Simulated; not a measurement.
**Al2O3 (R-3c): Mo_Al, q = +2**

Aim: the structure, spin and electronic states of Mo_Al in Al2O3 (R-3c) with charge +2. The model is a cell of 80 host atoms with 1 Al taken out and 1 Mo put in.

Main program and level: unnamed code; plane-wave PAW DFT, PBEsol; relaxation and single points of a defect supercell at fixed charge in a uniform background.

## 1. The structure

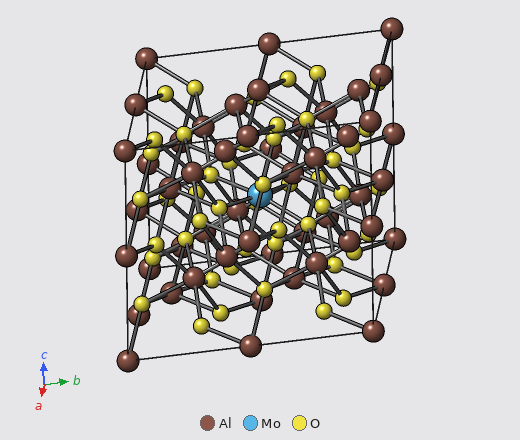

The starting structure, seen slightly off an axis (aluminium brown, molybdenum blue, oxygen yellow). Bonds to atoms that aren't drawn are left out. Some periodic images of atoms are drawn too.

The cell holds 80 atoms: 31 Al, 1 Mo and 48 O. Cell: a = 10.278 Å, b = 10.278 Å, c = 10.278 Å, α = 55.3°, β = 55.3°, γ = 55.3°. It derives from Al2O3 (space group R-3c). Nearest the centre at fractional (0.426, 0.426, 0.426): Mo2 at 0.00 Å, O49 at 1.86 Å, O20 at 1.86 Å, O26 at 1.86 Å, O47 at 1.97 Å, O25 at 1.97 Å, O18 at 1.97 Å, Al1 at 2.66 Å. The cell carries charge +2.

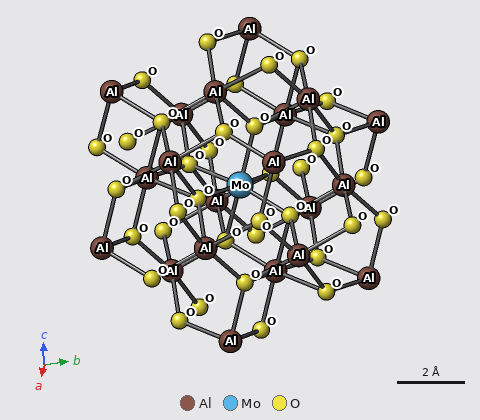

The atoms within 5 Å of the centre.

Known beforehand: the electronic dielectric constant, (3.29, 3.29, 3.26), and the static one, (9.66, 9.66, 11.75), from a response run on this crystal (DFPT, PBEsol) at that run's own cell.

The cell's shortest repeat is 9.5 Å.

Spin is on, and the cell's moment is fixed at 1 μB.

## 2. Relaxation, PBEsol

Each atom starts 0.05 Å or so off its site in a random direction: a symmetric start keeps its symmetry, and would miss off-centre moves and Jahn–Teller distortions. Forces are taken at one point at (¼, ¼, ¼). The cell holds 2 electrons fewer than the neutral one, with a uniform background that keeps it neutral on the whole. The electron count is odd, so at least one spin is unpaired; this run locks the moment at 1 μB.

qp2_M1.relax/input.yaml

```yaml
crystal:
  lattice:
    - [4.77330533, 2.75586912, 8.67524507]
    - [-4.77330533, 2.75586912, 8.67524507]
    - [0.0, -5.51173823, 8.67524507]
  atoms:
    - { symbol: Al, position: [0.3239766, 0.3239766, 0.3239766] }
    - { symbol: Mo, position: [0.4260234, 0.4260234, 0.4260234], spin: 1.0 }
    - { symbol: Al, position: [0.0739766, 0.0739766, 0.0739766] }
    - { symbol: Al, position: [0.1760234, 0.1760234, 0.1760234] }
    - { symbol: O, position: [0.22208415, 0.02791585, 0.375] }
    - { symbol: O, position: [0.47208415, 0.125, 0.27791585] }
    - { symbol: O, position: [0.02791585, 0.375, 0.22208415] }
    - { symbol: O, position: [0.375, 0.22208415, 0.02791585] }
    - { symbol: O, position: [0.125, 0.27791585, 0.47208415] }
    - { symbol: O, position: [0.27791585, 0.47208415, 0.125] }
    - { symbol: Al, position: [0.3239766, 0.3239766, 0.8239766] }
    - { symbol: Al, position: [0.4260234, 0.4260234, 0.9260234] }
    - { symbol: Al, position: [0.0739766, 0.0739766, 0.5739766] }
    - { symbol: Al, position: [0.1760234, 0.1760234, 0.6760234] }
    - { symbol: O, position: [0.22208415, 0.02791585, 0.875] }
    - { symbol: O, position: [0.47208415, 0.125, 0.77791585] }
    - { symbol: O, position: [0.02791585, 0.375, 0.72208415] }
    - { symbol: O, position: [0.375, 0.22208415, 0.52791585] }
    - { symbol: O, position: [0.125, 0.27791585, 0.97208415] }
    - { symbol: O, position: [0.27791585, 0.47208415, 0.625] }
    - { symbol: Al, position: [0.3239766, 0.8239766, 0.3239766] }
    - { symbol: Al, position: [0.4260234, 0.9260234, 0.4260234] }
    - { symbol: Al, position: [0.0739766, 0.5739766, 0.0739766] }
    - { symbol: Al, position: [0.1760234, 0.6760234, 0.1760234] }
    - { symbol: O, position: [0.22208415, 0.52791585, 0.375] }
    - { symbol: O, position: [0.47208415, 0.625, 0.27791585] }
    - { symbol: O, position: [0.02791585, 0.875, 0.22208415] }
    - { symbol: O, position: [0.375, 0.72208415, 0.02791585] }
    - { symbol: O, position: [0.125, 0.77791585, 0.47208415] }
    - { symbol: O, position: [0.27791585, 0.97208415, 0.125] }
    - { symbol: Al, position: [0.3239766, 0.8239766, 0.8239766] }
    - { symbol: Al, position: [0.4260234, 0.9260234, 0.9260234] }
    - { symbol: Al, position: [0.0739766, 0.5739766, 0.5739766] }
    - { symbol: Al, position: [0.1760234, 0.6760234, 0.6760234] }
    - { symbol: O, position: [0.22208415, 0.52791585, 0.875] }
    - { symbol: O, position: [0.47208415, 0.625, 0.77791585] }
    - { symbol: O, position: [0.02791585, 0.875, 0.72208415] }
    - { symbol: O, position: [0.375, 0.72208415, 0.52791585] }
    - { symbol: O, position: [0.125, 0.77791585, 0.97208415] }
    - { symbol: O, position: [0.27791585, 0.97208415, 0.625] }
    - { symbol: Al, position: [0.8239766, 0.3239766, 0.3239766] }
    - { symbol: Al, position: [0.9260234, 0.4260234, 0.4260234] }
    - { symbol: Al, position: [0.5739766, 0.0739766, 0.0739766] }
    - { symbol: Al, position: [0.6760234, 0.1760234, 0.1760234] }
    - { symbol: O, position: [0.72208415, 0.02791585, 0.375] }
    - { symbol: O, position: [0.97208415, 0.125, 0.27791585] }
    - { symbol: O, position: [0.52791585, 0.375, 0.22208415] }
    - { symbol: O, position: [0.875, 0.22208415, 0.02791585] }
    - { symbol: O, position: [0.625, 0.27791585, 0.47208415] }
    - { symbol: O, position: [0.77791585, 0.47208415, 0.125] }
    - { symbol: Al, position: [0.8239766, 0.3239766, 0.8239766] }
    - { symbol: Al, position: [0.9260234, 0.4260234, 0.9260234] }
    - { symbol: Al, position: [0.5739766, 0.0739766, 0.5739766] }
    - { symbol: Al, position: [0.6760234, 0.1760234, 0.6760234] }
    - { symbol: O, position: [0.72208415, 0.02791585, 0.875] }
    - { symbol: O, position: [0.97208415, 0.125, 0.77791585] }
    - { symbol: O, position: [0.52791585, 0.375, 0.72208415] }
    - { symbol: O, position: [0.875, 0.22208415, 0.52791585] }
    - { symbol: O, position: [0.625, 0.27791585, 0.97208415] }
    - { symbol: O, position: [0.77791585, 0.47208415, 0.625] }
    - { symbol: Al, position: [0.8239766, 0.8239766, 0.3239766] }
    - { symbol: Al, position: [0.9260234, 0.9260234, 0.4260234] }
    - { symbol: Al, position: [0.5739766, 0.5739766, 0.0739766] }
    - { symbol: Al, position: [0.6760234, 0.6760234, 0.1760234] }
    - { symbol: O, position: [0.72208415, 0.52791585, 0.375] }
    - { symbol: O, position: [0.97208415, 0.625, 0.27791585] }
    - { symbol: O, position: [0.52791585, 0.875, 0.22208415] }
    - { symbol: O, position: [0.875, 0.72208415, 0.02791585] }
    - { symbol: O, position: [0.625, 0.77791585, 0.47208415] }
    - { symbol: O, position: [0.77791585, 0.97208415, 0.125] }
    - { symbol: Al, position: [0.8239766, 0.8239766, 0.8239766] }
    - { symbol: Al, position: [0.9260234, 0.9260234, 0.9260234] }
    - { symbol: Al, position: [0.5739766, 0.5739766, 0.5739766] }
    - { symbol: Al, position: [0.6760234, 0.6760234, 0.6760234] }
    - { symbol: O, position: [0.72208415, 0.52791585, 0.875] }
    - { symbol: O, position: [0.97208415, 0.625, 0.77791585] }
    - { symbol: O, position: [0.52791585, 0.875, 0.72208415] }
    - { symbol: O, position: [0.875, 0.72208415, 0.52791585] }
    - { symbol: O, position: [0.625, 0.77791585, 0.97208415] }
    - { symbol: O, position: [0.77791585, 0.97208415, 0.625] }
  host:
    repeats: [2, 2, 2]
    atoms:
      - { symbol: Al, position: [0.6479532, 0.6479532, 0.6479532] }
      - { symbol: Al, position: [0.8520468, 0.8520468, 0.8520468] }
      # ... 8 more atoms of the perfect host
total_charge: 2
basis:
  ecutwfc: 420
  xc_grid: 2
hamiltonian:
  xc: pbesol
  pseudopotentials: { kind: paw, paw: { folder: soft_1 }, xc_functional: pbe }
kpoints:
  mp_grid: { grid: [1, 1, 1], shift: [0.25, 0.25, 0.25] }
magnetization:
  spin_polarized: true
  initial_magnetization: 1
  spin_locking: { lock_magnetization: hard }
scf:
  occupations: { method: fixed }
  max_iter: 80
output:
  forces: true
  charged_corrections:
    epsilon: [3.29, 3.29, 3.26]
    static_epsilon: [9.66, 9.66, 11.75]
    defect_position: [0.426023, 0.426023, 0.426023]
relax:
  f_tol: 0.02
  max_steps: 80
  random_displacement: { amplitude: 0.05, seed: 1578 }
checkpoint:
  write: "../qp2_M1.relax.run"
  compress: false
  write_wavefunctions: true
  write_every: 100000
```

Started as:

```sh
> dft run input.yaml --threads 4 --pin off --max-ram 15073MiB --backend cpu --events-out ev --progress --plain --runs-dir out
```

Numbers of over 12 decimals in the logs are rounded to 6 here.

The program printed:

```text
[... repeated set-up lines and file paths are left out, and long positions are rounded to six places ...]
Engine: dft, aarch64-unknown-linux-gnu
Pseudopotentials: kind: paw
Pseudopotential: Al, paw, valence charge 3, recommended cutoff 420 eV (normal), soft_1/Al.paw
Pseudopotential: Mo, paw, valence charge 14, recommended cutoff 420 eV (normal), soft_1/Mo.paw
Pseudopotential: O, paw, valence charge 6, recommended cutoff 420 eV (normal), soft_1/O.paw
Functional definition: PBEsol
  exchange = pbesol_x
  correlation = pbesol_c
Crystal: 80 atoms, lattice volume = 684.717 Å³
Basis set: ecut = 420 eV, 13355 PW (Γ), exchange–correlation on 144×144×144 points (8 copies of the dense FFT grid, shifted against one another)
Bands: 277, of which v1, the nominal top of the filled ones, is band 197 counted from 1 (196 counted from 0)
Symmetry: 1 space group operations
k-points: 1
Non-local potential: Al, projectors of the file, l = 0: 2, l = 1: 2, l = 2: 1
Non-local potential: Mo, projectors of the file, l = 0: 3, l = 1: 2, l = 2: 2, l = 3: 1
Non-local potential: O, projectors of the file, l = 0: 2, l = 1: 2, l = 2: 1
PAW form: soft (Blöchl's): semilocal exchange-correlation on the pseudo side does not see the compensation charge
PAW frozen core: Al, regenerated for the run's functional, and the local potential with it (the file was generated under x = pbe(κ = 0.804, μ = 0.219515), c = pbe(β = 0.066725))
PAW frozen core: Mo, regenerated for the run's functional, and the local potential with it (the file was generated under x = pbe(κ = 0.804, μ = 0.219515), c = pbe(β = 0.066725))
PAW frozen core: O, regenerated for the run's functional, and the local potential with it (the file was generated under x = pbe(κ = 0.804, μ = 0.219515), c = pbe(β = 0.066725))
PAW one-centre angular grid: Al, 110 points (default); XC on 64 Gauss nodes
PAW one-centre angular grid: Mo, 590 points (default); XC on 64 Gauss nodes
PAW one-centre angular grid: O, 110 points (default); XC on 64 Gauss nodes
Initial density: superposition of atomic densities (chi_scale 0.1, normalization cell, long waves kept (reshape's long-wave potential 0.22 eV rms))
Starting moments: Σ|m| = 1 μB on 1 of 80 sites
Initial wavefunctions: pseudopotential atomic-orbital guess
Functional: x = pbesol(κ = 0.804, μ = 0.123457), c = pbesol(β = 0.046)
SCF iter   1: F=—  HF=-48246.265249 eV  |F-HF|=—  |Δ(HF+E_count)|=         —  Δρ=6.50e-2 (↑6.50e-2 ↓6.43e-2)  dr2=1.08e2  dr2_m=2.27e-1  M=1.000 μB ∫|m|=1.049 μB  β_m=0.30  ethr=3.10e-3  ⟨swp⟩=4.0  Hψ=1679  notcnv=0  defer=154
preconditioner: auto → Resta (q_TF=auto, 2.487 Å⁻¹)  ε∞=3.4  [insulator: Δε(μ)=0.037 eV  Ē_g=18.095 eV  n_scr=174 (ndim 8)  ℏωp=27.8 eV  f_vac=0.000  ε∞_Penn≈3.4]
spin=Collinear: Resta preconditioning applied to the charge; magnetization (m = ρ↑ − ρ↓) channel mixes plain (no charge-response kernel on spin).
SCF iter   2: F=—  HF=-48222.658008 eV  |F-HF|=—  |Δ(HF+E_count)|=    2.36e1  Δρ=3.04e-2 (↑3.04e-2 ↓3.03e-2)  dr2=2.51e1  dr2_m=8.97e-2  M=1.000 μB ∫|m|=1.053 μB  β_m=0.42  ethr=3.10e-3  ⟨swp⟩=2.0  Hψ=958  notcnv=0  defer=156
SCF iter   3: F=—  HF=-48215.898875 eV  |F-HF|=—  |Δ(HF+E_count)|=    6.76e0  Δρ=1.33e-2 (↑1.32e-2 ↓1.33e-2)  dr2=2.48e0  dr2_m=1.56e-2  M=1.000 μB ∫|m|=1.057 μB  β_m=0.64  ethr=3.10e-3  ⟨swp⟩=2.0  Hψ=841  notcnv=0  defer=156
SCF iter   4: F=—  HF=-48215.486110 eV  |F-HF|=—  |Δ(HF+E_count)|=   4.13e-1  Δρ=5.97e-3 (↑5.97e-3 ↓4.52e-3)  dr2=5.44e-1  dr2_m=2.43e-2  M=1.000 μB ∫|m|=1.090 μB  β_m=0.55  ethr=6.30e-4  ⟨swp⟩=2.0  Hψ=793  notcnv=0  defer=157
SCF iter   5: F=—  HF=-48215.403682 eV  |F-HF|=—  |Δ(HF+E_count)|=   8.24e-2  Δρ=1.58e-3 (↑1.58e-3 ↓9.27e-4)  dr2=2.89e-2  dr2_m=2.68e-3  M=1.000 μB ∫|m|=1.076 μB  β_m=0.73  ethr=1.38e-4  ⟨swp⟩=3.0  Hψ=886  notcnv=0  defer=157
SCF iter   6: F=—  HF=-48215.408669 eV  |F-HF|=—  |Δ(HF+E_count)|=   4.99e-3  Δρ=1.06e-3 (↑1.06e-3 ↓5.68e-4)  dr2=1.43e-2  dr2_m=1.07e-3  M=1.000 μB ∫|m|=1.079 μB  β_m=0.64  ethr=7.35e-6  ⟨swp⟩=3.0  Hψ=888  notcnv=0  defer=157
SCF iter   7: F=—  HF=-48215.407408 eV  |F-HF|=—  |Δ(HF+E_count)|=   1.26e-3  Δρ=7.48e-4 (↑7.48e-4 ↓1.98e-4)  dr2=2.72e-3  dr2_m=8.19e-4  M=1.000 μB ∫|m|=1.078 μB  β_m=0.59  ethr=3.63e-6  ⟨swp⟩=2.0  Hψ=799  notcnv=0  defer=157
SCF iter   8: F=—  HF=-48215.407924 eV  |F-HF|=—  |Δ(HF+E_count)|=   5.16e-4  Δρ=1.82e-4 (↑1.82e-4 ↓1.04e-4)  dr2=2.42e-4  dr2_m=5.46e-5  M=1.000 μB ∫|m|=1.078 μB  β_m=0.65  ethr=6.92e-7  ⟨swp⟩=2.0  Hψ=883  notcnv=0  defer=155
SCF iter   9: F=—  HF=-48215.408091 eV  |F-HF|=—  |Δ(HF+E_count)|=   1.66e-4  Δρ=2.29e-4 (↑2.29e-4 ↓2.58e-5)  dr2=1.74e-4  dr2_m=8.65e-5  M=1.000 μB ∫|m|=1.078 μB  β_m=0.72  ethr=6.15e-8  ⟨swp⟩=2.0  Hψ=742  notcnv=0  defer=157
SCF iter  10: F=—  HF=-48215.408107 eV  |F-HF|=—  |Δ(HF+E_count)|=   1.65e-5  Δρ=1.77e-4 (↑1.77e-4 ↓3.00e-5)  dr2=1.16e-4  dr2_m=5.04e-5  M=1.000 μB ∫|m|=1.078 μB  β_m=0.86  ethr=4.43e-8  ⟨swp⟩=2.0  Hψ=659  notcnv=0  defer=157
SCF iter  11: F=—  HF=-48215.408111 eV  |F-HF|=—  |Δ(HF+E_count)|=   3.80e-6  Δρ=1.34e-4 (↑1.34e-4 ↓1.11e-5)  dr2=5.71e-5  dr2_m=2.84e-5  M=1.000 μB ∫|m|=1.078 μB  β_m=0.93  ethr=2.94e-8  ⟨swp⟩=2.0  Hψ=719  notcnv=0  defer=157
[...]
relax step   3: F+E_penalty+E_count = -48218.43066459 eV  Δ(F+E_penalty+E_count) = -5.150e-1 eV  max|allowed force component| = 1.363e0 eV/Å  Δτ_max = 0.1206 Å  (7 SCF iters, dr2 threshold 1.00e-4 eV, accepted)
relax step   4: F+E_penalty+E_count = -48218.62990822 eV  Δ(F+E_penalty+E_count) = -1.992e-1 eV  max|allowed force component| = 1.150e0 eV/Å  Δτ_max = 0.1349 Å  (11 SCF iters, dr2 threshold 1.00e-4 eV, accepted)
relax step   5: F+E_penalty+E_count = -48218.89082506 eV  Δ(F+E_penalty+E_count) = -2.609e-1 eV  max|allowed force component| = 6.452e-1 eV/Å  Δτ_max = 0.0869 Å  (8 SCF iters, dr2 threshold 1.00e-4 eV, accepted)
relax step   6: F+E_penalty+E_count = -48218.88124528 eV  Δ(F+E_penalty+E_count) = +9.580e-3 eV  max|allowed force component| = 6.539e-1 eV/Å  Δτ_max = 0.0435 Å  (7 SCF iters, dr2 threshold 1.00e-4 eV, rejected (line search))
relax step   7: F+E_penalty+E_count = -48218.91238731 eV  Δ(F+E_penalty+E_count) = -2.156e-2 eV  max|allowed force component| = 5.644e-2 eV/Å  Δτ_max = 0.0194 Å  (12 SCF iters, accepted)
relax step   8: F+E_penalty+E_count = -48218.91357708 eV  Δ(F+E_penalty+E_count) = -1.190e-3 eV  max|allowed force component| = 3.856e-2 eV/Å  Δτ_max = 0.0052 Å  (8 SCF iters, accepted)
relax step   9: F+E_penalty+E_count = -48218.91365832 eV  Δ(F+E_penalty+E_count) = -8.123e-5 eV  max|allowed force component| = 5.693e-2 eV/Å  Δτ_max = 0.0055 Å  (9 SCF iters, accepted)
relax step  10: F+E_penalty+E_count = -48218.91405736 eV  Δ(F+E_penalty+E_count) = -3.990e-4 eV  max|allowed force component| = 1.023e-2 eV/Å  Δτ_max = 0.0042 Å  (6 SCF iters, dr2 threshold 1.51e-6 eV, accepted)
[...]
relax step  11: F+E_penalty+E_count = -48218.91405738 eV  Δ(F+E_penalty+E_count) = -1.369e-8 eV  max|allowed force component| = 1.025e-2 eV/Å  Δτ_max = 0.0000 Å  (4 SCF iters, accepted)
NSCF: frozen V_eff on 1 k-points
the band table was solved once a step of the walk had ended and its energy, with any forces and stress, was formed, with the checks that follow a solve (2871 applications of the Hamiltonian). They found nothing against the state; [...]
SCF converged after 4 iterations
Magnetization: 1.0000 μB (197.0000 up, 196.0000 down)
Absolute magnetization: 1.1188 μB (∫|ρ↑−ρ↓|, with the PAW one-centre terms)
Spin contamination: 0.0033 ħ² per cell (⟨S²⟩ above its minimum at these occupations)
Per-site moments (μB) at R_I (Å): [(0.000182413, 0.748055), (0.442850, 0.754569), (1.6039589979297658e-5, 0.766681), [... 77 left out ...]
Free energy (F): -48218.914057 eV
Harris-Foulkes:  -48218.914057 eV  (|F-HF|=6.55e-10)
Internal energy: -48218.914057 eV  (E = F + TS)
E sigma→0 (E₀):  -48218.914057 eV
Fermi energy:    9.844283 (↑ 9.844283, ↓ 7.787759) eV
--- Per-component energies (eV) ---
  E_band       = 293.706340
  E_kinetic    = 9458.912870
  E_local      = -17284.061589  (includes V_loc(G=0)·N_el)
  E_nonlocal   = 2960.930101
  E_hartree    = 6556.101301
  E_xc         = -4796.876675
  E_vxc        = -5577.001536  (∫ρ·V_xc dr)
  E_paw        = -24871.833258  (= ΣΔE_a)
  E_vpaw       = -2377.313989  (= ΣTr[D̂ρ^β])
  E_aug_tail   = 0.037991  (compensation charges beyond the density's cutoff)
  E_ewald      = -20244.621229
  E_core_change = 2.496431  (= ΣΔE_core)
  E_smearing   = -0.000000  (= −TS)
  E_closure    = 0.000000  (closes the sum)
  E_deformation_potential = 37.703160  (in the stress; not in F)
  Σ components = -48218.914057   (vs F -48218.914057, Δ=0.00e0)
--- Forces (eV/Å), atoms counted from 1 ---
  atom   1  Al    -0.00684777    -0.00102107     0.00305934
  atom   2  Mo     0.00592463    -0.00211316     0.00593465
  [... 15 atoms left out ...]
  atom  18  O      0.00383131     0.00593168    -0.00269383
  [... 1 atom left out ...]
  atom  20  O      0.00251194     0.00958363     0.00109828
  [... 4 atoms left out ...]
  atom  25  O      0.00370032    -0.00076681    -0.00174892
  atom  26  O     -0.00811745     0.00490727    -0.00054960
  [... 20 atoms left out ...]
  atom  47  O      0.00694135    -0.01023645    -0.00207514
  [... 1 atom left out ...]
  atom  49  O     -0.00236782    -0.00084025    -0.01025049
  [... 3 atoms left out ...]
  atom  53  Al    -0.00927733     0.00596325     0.00103557
  [... 9 atoms left out ...]
  atom  63  Al    -0.00347278     0.00444247     0.00061873
  [... 17 atoms left out ...]
  max |Σ_I F_I| component: 4.68e-6 eV/Å
--- Charged-cell corrections in eV (Makov–Payne, q = +2.000 e, ε = [9.660, 9.660, 11.750]) ---
  F (periodic)     = -48218.914057  (uncorrected; the corrections below are reported, never added to it)
  E_corr1          = +0.915199  (monopole, q²α_M/2ε̄L, of the cell on which ε is isotropic)
  F Makov-Payne    = -48217.998859  (F + E_corr1; no measured alignment; for a localised charge, not one spread in a band: unchecked)
  no potential alignment in this run, which stands beside a crystal: run the host's input off dft write-host-input, and read the two finished runs by dft place-levels (neither reads a slab, a wire or a sheet, whose cell leaves a vacuum)
--- Band table (eV) ---
  k-point 0 ↑: bands = ["-53.4998", "-28.0268", "-27.6538", "-27.5972", [... 269 left out ...] "20.6697", "20.7481", "20.8103", "20.8458"]
  k-point 0 ↓: bands = ["-52.9499", "-27.7711", "-26.9208", "-26.8246", [... 269 left out ...] "20.6829", "20.7548", "20.8168", "20.8537"]
--- Relaxed structure (11 steps of the walk, 10 accepted, 0 SCFs on fresh bases) ---
  F+E_penalty+E_count = -48218.91405738 eV   max|allowed force component| = 1.025e-2 eV/Å
  atoms:
    - { symbol: Al, position: [0.320321, 0.319103, 0.316514] }
    - { symbol: Mo, position: [0.424497, 0.430054, 0.422036] }
    [... 15 atoms left out ...]
    - { symbol: O, position: [0.378624, 0.218796, 0.525065] }
    [... 1 atom left out ...]
    - { symbol: O, position: [0.274693, 0.466329, 0.632319] }
    [... 4 atoms left out ...]
    - { symbol: O, position: [0.214017, 0.527935, 0.378603] }
    - { symbol: O, position: [0.467348, 0.627138, 0.282841] }
    [... 20 atoms left out ...]
    - { symbol: O, position: [0.529597, 0.376370, 0.213151] }
    [... 1 atom left out ...]
    - { symbol: O, position: [0.630862, 0.275930, 0.470589] }
    [... 3 atoms left out ...]
    - { symbol: Al, position: [0.579273, 0.061974, 0.578993] }
    [... 9 atoms left out ...]
    - { symbol: Al, position: [0.582665, 0.576214, 0.056941] }
    [... 17 atoms left out ...]
```

Run time: 3.4 min. Hardware: 4 threads of Arm Neoverse V2, shared host; peak memory 2.3 GiB.

[end of part 1 of 2]

[Logs are printed without paths, hosts, clocks, repeated set-up lines and the standing remarks that a program may print on its own settings, such as how far it seeks lower states.]

[Hosts, paths, dates, database ids (printed as entryN), source tags and the programs' standing remarks are cut or masked in the printed files.]

[A defect's name tells the site on which it was built; relaxed atoms can leave that site.]

[For some hosts the program warned that the k-mesh of the response run may be too coarse for force constants and the static dielectric constant; such warnings are not shown here.]
